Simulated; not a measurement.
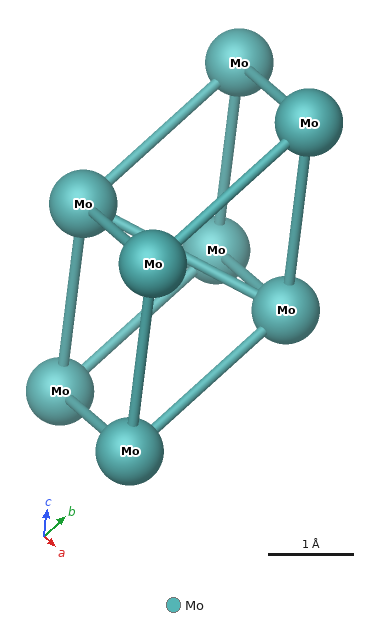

Figure 1. The starting structure (ball-and-stick view of the cell of the calculation, seen slightly off an axis). An atom can appear more than once, as a periodic image. Near neighbours in the periodic cell (some may lie outside the picture): Mo has 8 Mo at 2.72 to 2.74 Å.

Geometry relaxation of Mo

Mo (Fmmm, 1 atom in the cell), computed with DFT r2SCAN, scalar-relativistic, plane waves, PAW, no spin polarisation.

The structure derives from an entry of the Crystallography Open Database. It belongs to a series of runs on one base structure; here: film's bulk on the substrate's plane, third vector and atoms relaxed.

## Input file
```yaml
crystal:
  lattice:
    - [2.7438877458, 0.0, 0.0]
    - [-0.9146292486, 2.5869621759, 0.0]
    - [0.9146292486, 1.2934810879, 2.2125580595]
  atoms:
    - { symbol: Mo, position: [0.0, 0.0, 0.0] }
basis:
  ecutwfc: 500
kpoints:
  mp_grid: { grid: [13, 13, 15] }
hamiltonian:
  xc: r2scan
scf:
  occupations: { method: gaussian, width: 0.1 }
output:
  forces: true
  stress: true
  eigenvalues: true
relax:
  adjacent_minimum: "off"
  f_tol: 0.01
  max_steps: 50
  cell: { fix: [a, b, gamma], stress_tol: 0.1 }
```

Launch command:
```bash
dft run input.yaml --threads 2 --pin off --max-ram 5120MiB --backend cpu --events-out ev --progress --plain --runs-dir out
```

## The program's output
```
Warning: crystal.symmetry: narrowed to the stabiliser of the k-point mesh — unitary ops 8 → 4; excluded 4 operations that carry a point of the 13×13×15 mesh (shift [0, 0, 0]) off the mesh (the run samples exactly the mesh kpoints.mp_grid names, as under crystal.symmetry.detect: false, and its converged state has the mesh's symmetry, not the crystal's; ε∞, the Born charges and the force constants of a linear response (`dielectric:` by the response, `phonons.method: dfpt`) are averaged over those of the crystal's operations that the state keeps within a tolerance, where `mesh_tensors`, `unaveraged_element` or `gamma_mean_max_change_ev_ang2` stands beside them; a row that `dielectric.field_direction` solves alone is averaged likewise, with nothing beside; a Γ-centred mesh of equal divisions is mapped onto itself by every operation and keeps the whole group, as does a half-shifted one under kpoints.further_shifts: images)
Engine: dft, x86_64-unknown-linux-gnu
Pseudopotentials: kind: paw
Pseudopotential: Mo, paw, valence charge 14, recommended cutoff 500 eV (meta_gga), Mo.paw
Functional definition: r2SCAN
  parameter k0 = 0.174
  parameter k1 = 0.065
  parameter a1 = 4.9479
  exchange = r2scan_x(k0 = k0, k1 = k1, a1 = a1)
  correlation = r2scan_c
Crystal: 1 atoms, lattice volume = 15.705 Å³
Basis set: ecut = 500 eV, 381 PW (Γ), exchange–correlation on 96×96×80 points (64 copies of the dense FFT grid, shifted against one another)
Bands: 11, of which v1, the nominal top of the filled ones, is band 7 counted from 1 (6 counted from 0)
Symmetry: 4 space group operations
k-points: 686 of 2535
Non-local potential: Mo, projectors of the file, l = 0: 3, l = 1: 2, l = 2: 2, l = 3: 1
PAW form: soft (Blöchl's): semilocal exchange-correlation on the pseudo side does not see the compensation charge
PAW frozen core: Mo, regenerated for the run's functional (the file was generated under x = pbe(κ = 0.804, μ = 0.2195149727645171), c = pbe(β = 0.06672455060314922))
PAW one-centre angular grid: Mo, 590 points (default); XC on 160 Gauss nodes
Initial density: superposition of atomic densities (neutral atoms: chi_scale 0, normalization atom), corrected by the library's trained network
Initial wavefunctions: pseudopotential atomic-orbital guess
Functional: x = r2scan, c = r2scan; τ floored in thin density (d = 2e-4 eV/Å³)
SCF iter   1: F=—  HF=-4967.601223 eV  |F-HF|=—  |Δ(HF+E_count)|=         —  Δρ=9.51e-3  dr2=1.07e-2  dr2_τ=1.99e-2  ethr=1.77e-3  ⟨swp⟩=5.0  Hψ=46314  notcnv=0
preconditioner: auto → none  [metal: Δε(μ)=0.017 eV  Ē_g=8.752 eV  σ=0.100 eV  W_gap=0.10  n_scr=0 (ndim 8)  ℏωp=23.0 eV  f_vac=0.000  D(μ)=0.51/eV (n_scr^D=0)]
SCF iter   2: F=—  HF=-4967.600833 eV  |F-HF|=—  |Δ(HF+E_count)|=   3.90e-4  Δρ=3.24e-3  dr2=3.19e-4  dr2_τ=4.34e-4  ethr=7.63e-5  ⟨swp⟩=2.6  Hψ=18456  notcnv=0
SCF iter   3: F=—  HF=-4967.601075 eV  |F-HF|=—  |Δ(HF+E_count)|=   2.43e-4  Δρ=1.45e-3  dr2=6.15e-5  dr2_τ=1.45e-5  ethr=2.28e-6  ⟨swp⟩=1.1  Hψ=7764  notcnv=0
SCF iter   4: F=—  HF=-4967.601141 eV  |F-HF|=—  |Δ(HF+E_count)|=   6.57e-5  Δρ=7.12e-5  dr2=2.73e-7  dr2_τ=1.04e-7  ethr=4.39e-7  ⟨swp⟩=3.0  Hψ=12628  notcnv=0
iter 5 did not close the SCF: its close was put off for the readings that it lacked (scf_convergence_deferred on its scf_iter line)
SCF iter   5: F=-4967.601141 eV  HF=-4967.601141 eV  |F-HF|=1.02e-8  |Δ(HF+E_count)|=   1.49e-7  Δρ=1.61e-5  dr2=1.23e-8  dr2_τ=1.60e-9  ethr=1.95e-9  ⟨swp⟩=3.0  Hψ=12529  notcnv=0
SCF iter   6: F=-4967.601141 eV  HF=-4967.601141 eV  |F-HF|=3.73e-11  |Δ(HF+E_count)|=   1.21e-8  Δρ=1.24e-6  dr2=1.26e-10  dr2_τ=5.84e-11  ethr=8.82e-11  ⟨swp⟩=2.2  Hψ=26252  notcnv=0
SCF 1 converged in 6 iterations: F = -4967.601141 eV  dr2 = 1.26e-10
  greatest PAW one-centre occupation: 0.997 electrons in one spin orbital (limit 2), on the Mo atom at site 0 (counted from 0), in its partial waves of l = 0
relax step   1: F+E_penalty+E_count = -4967.60114113 eV  Δ(F+E_penalty+E_count) = +0.000e0 eV  max|allowed force component| = 0.000e0 eV/Å  Δτ_max = 0.0000 Å  P = -1.407 GPa  Ω = 15.705 Å³  fix = [a, b, gamma]  reactions: a -2.462, b -2.462 GPa; gamma +1.219 GPa/rad  (6 SCF iters, dr2 threshold 1.00e-7 eV, accepted)
Crystal: 1 atoms, lattice volume = 15.759 Å³
Initial density: handed on by an earlier stage of this run
Initial wavefunctions: those handed on with the density
iter 1 solved again at ethr=7.35e-8 eV; its pass at ethr=3.10e-3 eV (dr2=1.03e-5 eV) is discarded
SCF iter   1: F=—  HF=-4967.600656 eV  |F-HF|=—  |Δ(HF+E_count)|=         —  Δρ=4.39e-4  dr2=1.76e-5  dr2_τ=3.78e-4  ethr=7.35e-8  ⟨swp⟩=3.1  Hψ=57966  notcnv=0
preconditioner: auto → none  [metal: Δε(μ)=0.002 eV  Ē_g=8.701 eV  σ=0.100 eV  W_gap=0.01  n_scr=0 (ndim 8)  ℏωp=22.9 eV  f_vac=0.000  D(μ)=0.50/eV (n_scr^D=0)]
SCF iter   2: F=—  HF=-4967.601105 eV  |F-HF|=—  |Δ(HF+E_count)|=   4.48e-4  Δρ=2.54e-4  dr2=3.18e-6  dr2_τ=6.06e-7  ethr=7.35e-8  ⟨swp⟩=2.0  Hψ=12403  notcnv=0
SCF iter   3: F=—  HF=-4967.601108 eV  |F-HF|=—  |Δ(HF+E_count)|=   2.82e-6  Δρ=1.30e-4  dr2=7.78e-7  dr2_τ=1.20e-7  ethr=2.27e-8  ⟨swp⟩=2.0  Hψ=10745  notcnv=0
SCF iter   4: F=-4967.601109 eV  HF=-4967.601109 eV  |F-HF|=2.62e-8  |Δ(HF+E_count)|=   1.02e-6  Δρ=2.18e-5  dr2=5.09e-8  dr2_τ=1.51e-8  ethr=7.14e-10  ⟨swp⟩=3.1  Hψ=30544  notcnv=0
the search or the solves at the SCF's close seem to have found levels that the self-consistency loop had missed (the run counts 1). By its estimate they hold under 1e-12 electrons; where the run keeps them, the occupations were computed again with them
SCF 2 converged in 4 iterations: F = -4967.601109 eV  dr2 = 5.09e-8
relax step   2: F+E_penalty+E_count = -4967.60110855 eV  Δ(F+E_penalty+E_count) = +3.258e-5 eV  max|allowed force component| = 0.000e0 eV/Å  Δτ_max = 0.0000 Å  P = -2.299 GPa  Ω = 15.759 Å³  energy of the carried Pulay correction = -2.583e-5 eV  fix = [a, b, gamma]  (4 SCF iters, dr2 threshold 1.00e-7 eV, rejected (line search))
Crystal: 1 atoms, lattice volume = 15.730 Å³
iter 1 solved again at ethr=1.66e-8 eV; its pass at ethr=3.10e-3 eV (dr2=2.33e-6 eV) is discarded
SCF iter   1: F=—  HF=-4967.601069 eV  |F-HF|=—  |Δ(HF+E_count)|=         —  Δρ=2.11e-4  dr2=4.09e-6  dr2_τ=1.03e-4  ethr=1.66e-8  ⟨swp⟩=3.0  Hψ=57571  notcnv=0
preconditioner: auto → none  [metal: Δε(μ)=0.004 eV  Ē_g=8.721 eV  σ=0.100 eV  W_gap=0.02  n_scr=0 (ndim 8)  ℏωp=22.9 eV  f_vac=0.000  D(μ)=0.50/eV (n_scr^D=0)]
SCF iter   2: F=—  HF=-4967.601192 eV  |F-HF|=—  |Δ(HF+E_count)|=   1.23e-4  Δρ=1.24e-4  dr2=7.53e-7  dr2_τ=1.54e-7  ethr=1.66e-8  ⟨swp⟩=2.0  Hψ=12408  notcnv=0
SCF iter   3: F=—  HF=-4967.601192 eV  |F-HF|=—  |Δ(HF+E_count)|=   1.21e-7  Δρ=6.37e-5  dr2=1.88e-7  dr2_τ=3.02e-8  ethr=5.38e-9  ⟨swp⟩=2.0  Hψ=10699  notcnv=0
SCF iter   4: F=—  HF=-4967.601193 eV  |F-HF|=—  |Δ(HF+E_count)|=   2.49e-7  Δρ=7.14e-6  dr2=7.24e-9  dr2_τ=2.75e-9  ethr=1.34e-9  ⟨swp⟩=2.1  Hψ=11456  notcnv=0
SCF iter   5: F=—  HF=-4967.601193 eV  |F-HF|=—  |Δ(HF+E_count)|=   2.18e-9  Δρ=1.76e-6  dr2=3.37e-10  dr2_τ=4.32e-11  ethr=5.17e-11  ⟨swp⟩=2.0  Hψ=11348  notcnv=0
SCF iter   6: F=-4967.601193 eV  HF=-4967.601193 eV  |F-HF|=3.64e-12  |Δ(HF+E_count)|=  1.09e-11  Δρ=3.44e-7  dr2=1.25e-11  dr2_τ=7.16e-13  ethr=1.00e-12  ⟨swp⟩=4.5  Hψ=25212  notcnv=0
SCF 3 converged in 6 iterations: F = -4967.601193 eV  dr2 = 1.25e-11
relax step   3: F+E_penalty+E_count = -4967.60119261 eV  Δ(F+E_penalty+E_count) = -5.148e-5 eV  max|allowed force component| = 0.000e0 eV/Å  Δτ_max = 0.0000 Å  P = -1.823 GPa  Ω = 15.730 Å³  energy of the carried Pulay correction = -1.199e-5 eV  fix = [a, b, gamma]  reactions: a -2.738, b -2.738 GPa; gamma +1.258 GPa/rad  (6 SCF iters, accepted)
Initial wavefunctions: pseudopotential atomic-orbital guess (no wavefunctions were taken with the density)
iter 1 solved again at ethr=1.60e-8 eV; its pass at ethr=3.10e-3 eV (dr2=2.24e-6 eV) is discarded
SCF iter   1: F=—  HF=-4967.601205 eV  |F-HF|=—  |Δ(HF+E_count)|=         —  Δρ=6.48e-6  dr2=7.44e-10  dr2_τ=7.22e-9  ethr=1.60e-8  ⟨swp⟩=3.3  Hψ=69622  notcnv=0
preconditioner: auto → none  [metal: Δε(μ)=0.004 eV  Ē_g=8.720 eV  σ=0.100 eV  W_gap=0.02  n_scr=0 (ndim 8)  ℏωp=22.9 eV  f_vac=0.000  D(μ)=0.50/eV (n_scr^D=0)]
SCF iter   2: F=—  HF=-4967.601205 eV  |F-HF|=—  |Δ(HF+E_count)|=   3.18e-7  Δρ=3.11e-6  dr2=1.63e-10  dr2_τ=2.52e-10  ethr=5.32e-12  ⟨swp⟩=2.5  Hψ=12846  notcnv=0
SCF iter   3: F=-4967.601205 eV  HF=-4967.601205 eV  |F-HF|=7.28e-12  |Δ(HF+E_count)|=  2.42e-10  Δρ=5.16e-7  dr2=1.85e-11  dr2_τ=9.04e-12  ethr=1.00e-12  ⟨swp⟩=5.2  Hψ=31141  notcnv=0
SCF 4 converged in 3 iterations: F = -4967.601205 eV  dr2 = 1.85e-11
relax step   4: F+E_penalty+E_count = -4967.60120469 eV  Δ(F+E_penalty+E_count) = -1.208e-5 eV  max|allowed force component| = 0.000e0 eV/Å  Δτ_max = 0.0000 Å  P = -1.823 GPa  Ω = 15.730 Å³  fix = [a, b, gamma]  reactions: a -2.737, b -2.737 GPa; gamma +1.258 GPa/rad  stress off target by 3.73e-2 GPa on what of the cell is left free  SCF on the basis re-selected at this cell (its energy is not comparable with the rows above)  (3 SCF iters)
```

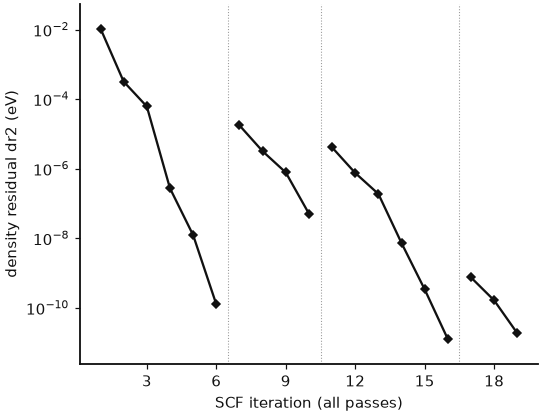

Figure 2. Convergence of the self-consistent field: density residual dr2 against the SCF iteration. The dotted lines part the SCF passes of the relaxation: geometry steps, rejected trials and re-solves on a re-selected basis. The passes take 6, 4, 6 and 3 iterations.

```
basis re-selected at this cell: Δ(F+E_penalty+E_count) = -1.208e-5 eV, ΔP = +0.000 GPa vs the last step (what re-selecting the basis moved, of the pressure what is left beyond the Pulay correction that the steps carried, after the strain that the cell walked since its last selection, with what the two solves' SCF thresholds leave and, on support functions, any second-order correction that the steps lacked; it is no measure of the basis error at this ecutwfc). This SCF's stress stands 3.73e-2 GPa from its target on what of the cell is left free (relax.cell.stress_tol is 1.00e-1 GPa) and its largest allowed force component is 0.00e0 eV/Å (relax.f_tol is 1.00e-2 eV/Å): within both
SCF converged after 3 iterations
Free energy (F): -4967.601205 eV
Harris-Foulkes:  -4967.601205 eV  (|F-HF|=7.28e-12)
Internal energy: -4967.598724 eV  (E = F + TS)
E sigma→0 (E₀):  -4967.599964 eV
Entropy (-TS):   -0.002481 eV (-2.481 meV/atom)
Fermi energy:    20.989821 eV
--- Per-component energies (eV) ---
  E_band       = -69.600450
  E_kinetic    = 439.647739
  E_local      = -785.829448  (includes V_loc(G=0)·N_el)
  E_nonlocal   = 142.150335
  E_hartree    = 259.036033
  E_xc         = -178.479634
  E_vxc        = -256.235542  (∫ρ·V_xc dr)
  E_paw        = -3217.125133  (= ΣΔE_a)
  E_vpaw       = -144.387112  (= ΣTr[D̂ρ^β])
  E_aug_tail   = 0.000003  (compensation charges beyond the density's cutoff)
  E_vtau       = 16.981383  (kinetic-family band-sum trace: ∫τ·v_τ [+ j·A + Jᵃ·Aᵃ] dr)
  E_ewald      = -1626.777416
  E_core_change = -0.221204  (= ΣΔE_core)
  E_smearing   = -0.002481  (= −TS)
  E_closure    = 0.000000  (closes the sum)
  Σ components = -4967.601205   (vs F -4967.601205, Δ=0.00e0)
--- Forces (eV/Å), atoms counted from 1 ---
  atom   1  Mo     0.00000000     0.00000000     0.00000000
  max |Σ_I F_I| component: 0.00e0 eV/Å
--- Stress (GPa, compression-positive) ---
       -2.646194      -0.257811      -0.018944
       -0.257811      -2.828494      -0.026791
       -0.018944      -0.026791       0.005678
  P = ⅓ Tr σ = -1.8230 GPa (-18.230 kbar)
--- Band table (eV; the first three rows and the last of 686) ---
  k-point 0: bands = ["-42.3446", "-14.8406", "-14.8201", "-14.7921", "13.2752", "19.3792", "19.5329", "19.5608", "22.7559", "22.8441", "36.1256"]
  k-point 1: bands = ["-42.3322", "-14.8646", "-14.8410", "-14.8391", "13.4830", "19.4391", "19.5200", "19.5757", "22.6546", "22.7555", "36.3001"]
  k-point 2: bands = ["-42.2969", "-15.0571", "-14.9023", "-14.8423", "14.0618", "19.1123", "19.4477", "20.1498", "22.2848", "22.7668", "36.6375"]
  k-point 685: bands = ["-41.8681", "-15.8360", "-15.8244", "-15.7936", "15.3777", "15.4263", "24.5953", "24.6387", "24.9549", "30.0372", "30.6964"]
--- Relaxed structure (3 steps of the walk, 2 accepted, 1 SCFs on fresh bases) ---
  F+E_penalty+E_count = -4967.60120469 eV   max|allowed force component| = 0.000e0 eV/Å   (the final SCF, on the basis selected at the relaxed cell)
  cell:  # Å, volume = 15.7301 Å³
    - [2.7438876243012653, -1.7186192795650985e-7, -0.0008166688315336491]
    - [-0.9146293701334102, 2.5869620039890577, -0.000816668802303109]
    - [0.9139705989761786, 1.292549616657343, 2.2152166202651515]
  atoms:
    - { symbol: Mo, position: [0.0, 0.0, 0.0] }
```

## Trajectory as extended XYZ (Å, eV, eV/Å), 4 frames, from step=1 to step=4
```
1
Lattice="2.7439 0.0000 0.0000 -0.9146 2.5870 0.0000 0.9146 1.2935 2.2126" Properties=species:S:1:pos:R:3:forces:R:3 step=1 energy=-4967.60114 pressure_GPa=-1.41
Mo    0.0000    0.0000    0.0000    0.0000   0.0000   0.0000
1
Lattice="2.7439 0.0000 -0.0011 -0.9146 2.5870 -0.0011 0.9137 1.2922 2.2189" Properties=species:S:1:pos:R:3:forces:R:3 step=2 energy=-4967.60111 pressure_GPa=-2.30 accepted=F
Mo    0.0000    0.0000    0.0000    0.0000   0.0000   0.0000
1
Lattice="2.7439 0.0000 -0.0008 -0.9146 2.5870 -0.0008 0.9140 1.2926 2.2152" Properties=species:S:1:pos:R:3:forces:R:3 step=3 energy=-4967.60119 pressure_GPa=-1.82
Mo    0.0000    0.0000    0.0000    0.0000   0.0000   0.0000
1
Lattice="2.7439 0.0000 -0.0008 -0.9146 2.5870 -0.0008 0.9140 1.2926 2.2152" Properties=species:S:1:pos:R:3:forces:R:3 step=4 energy=-4967.60120 pressure_GPa=-1.82
Mo    0.0000    0.0000    0.0000    0.0000   0.0000   0.0000
```

## Summary

| quantity | value |
| --- | --- |
| outcome | converged |
| space group (tolerance 0.01 Å) | Fmmm (69) |
| electrons treated | 14 |
| free energy | −4967.6012 eV |
| Fermi energy | 20.990 eV |
| gap on the k-point mesh | none (metallic) |
| pressure | −1.82 GPa |
| final volume | 15.73 Å³ |
| largest force (length of the vector) at the end | under 0.001 eV/Å |
| final cell | a = 2.744 Å, b = 2.744 Å, c = 2.723 Å, α = 70.40°, β = 70.40°, γ = 109.47° |
| hardware | 2 threads of Intel Xeon (Granite Rapids), 32 GiB of memory available, shared host |
| wall time | 17 s (CPU time 34 s) |
| peak memory | 0.54 GiB |

## Notes

The program warns: the k-point mesh lowers the symmetry that the run can use.
